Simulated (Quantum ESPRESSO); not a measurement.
# PbI₂: infrared lines

PbI₂ in the trigonal space group P3̄m1, with a = 4.673 Å and c = 7.770 Å. The modes were computed with PBE in Quantum ESPRESSO (a plane-wave cutoff of 952 eV and 6 × 6 × 4 k-points), at the computed lattice constants. Each line is drawn with a width of 4 cm⁻¹, chosen for the plot; the lines are those of transverse modes, and the longitudinal ones of polar modes lie higher.

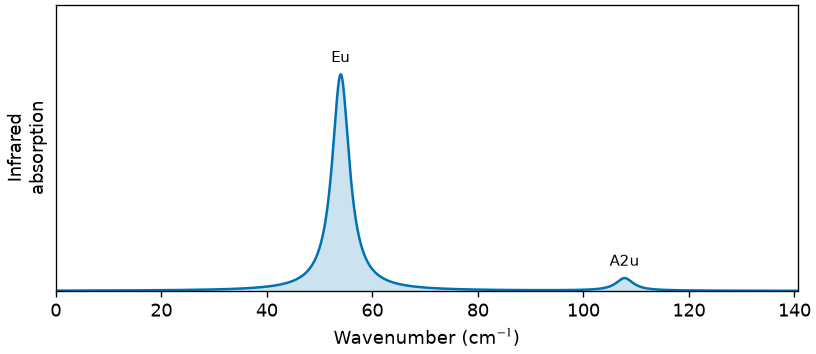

Of the 9 modes at the zone centre three are acoustic. The other 6 lie at four frequencies. In the infrared spectrum the Eu mode at 54.0 cm⁻¹ stands out.

| frequency (cm⁻¹) | modes | symmetry | infrared (strongest = 100) |
| --- | --- | --- | --- |
| 54.0 | 2 | Eu | 100 |
| 70.1 | 2 | Eg | 0 |
| 83.8 | 1 | A1g | 0 |
| 107.8 | 1 | A2u | 5.8 |

Its layers are held together partly by dispersion forces, which PBE leaves out, so spacings and soft modes between them are uncertain.

Wall times in the study that this comes from, which may hold more runs than are used here (PBE, PbI2, 3 atoms, k-mesh 6×6×4, cutoff 70 Ry), on shared hosts:

| program | run | hardware | wall time |
| --- | --- | --- | --- |
| Quantum ESPRESSO's pw.x | SCF | 4 MPI ranks of Intel Xeon 6975P-C (Granite Rapids) | 16 s |
| Quantum ESPRESSO's ph.x | phonons by linear response | 4 MPI ranks of Intel Xeon 6975P-C (Granite Rapids) | 6.8 min |
| Quantum ESPRESSO's dynmat.x | zone-centre modes, IR and Raman | 1 thread of Intel Xeon 6975P-C (Granite Rapids) | 0.62 s |

Each time is that of one step. Some steps read the files of earlier runs, which need not all be listed here.

[This study's Quantum ESPRESSO runs used version 7.5.]
